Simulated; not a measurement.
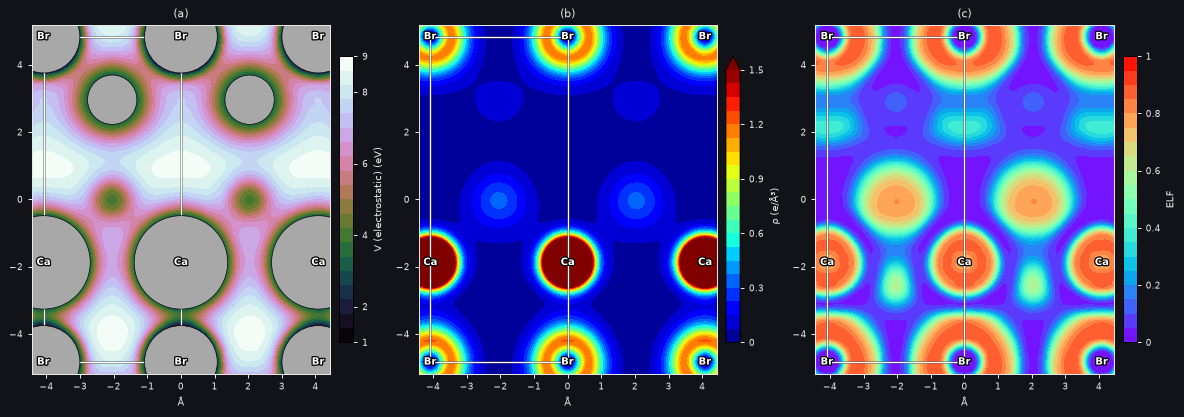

Figure 1: CaBr. (a) electrostatic potential energy of an electron; (b) valence electron density; (c) electron localisation function on the (100) plane of the conventional cell. Grey discs cover the atomic cores in the potential map.

Space group P6₃mc; a structure from a database of computed crystals, not necessarily the ambient phase.

Computed with an electronic-structure code, Kohn-Sham DFT of a periodic cell, PBE0, built-in PAW.

> What does the map show?

The plane passes through Br and Ca nuclei. Ca–Br (2.96 Å): ρ at the midpoint is about 0.18 e/Å³, with its minimum of 0.14 e/Å³ about 1.3 Å from Ca; the ELF is about 0.35 at the midpoint. Between the atoms the lowest density in this plane is 0.02 e/Å³. The features right at Ca lie inside the PAW spheres, where the map follows smoothed inner orbitals and isn't to be read closely. Outside the cores the potential energy rises away from the atoms and is highest about 2.2 Å from the nearest atoms; its zero is arbitrary.

Run time: the PBE0 single point behind this (4 atoms in its input) took 29 s of wall time on 2 threads of Arm Neoverse V2, with a peak memory of 1.1 GiB. The host was shared with other jobs. The program was a development build.
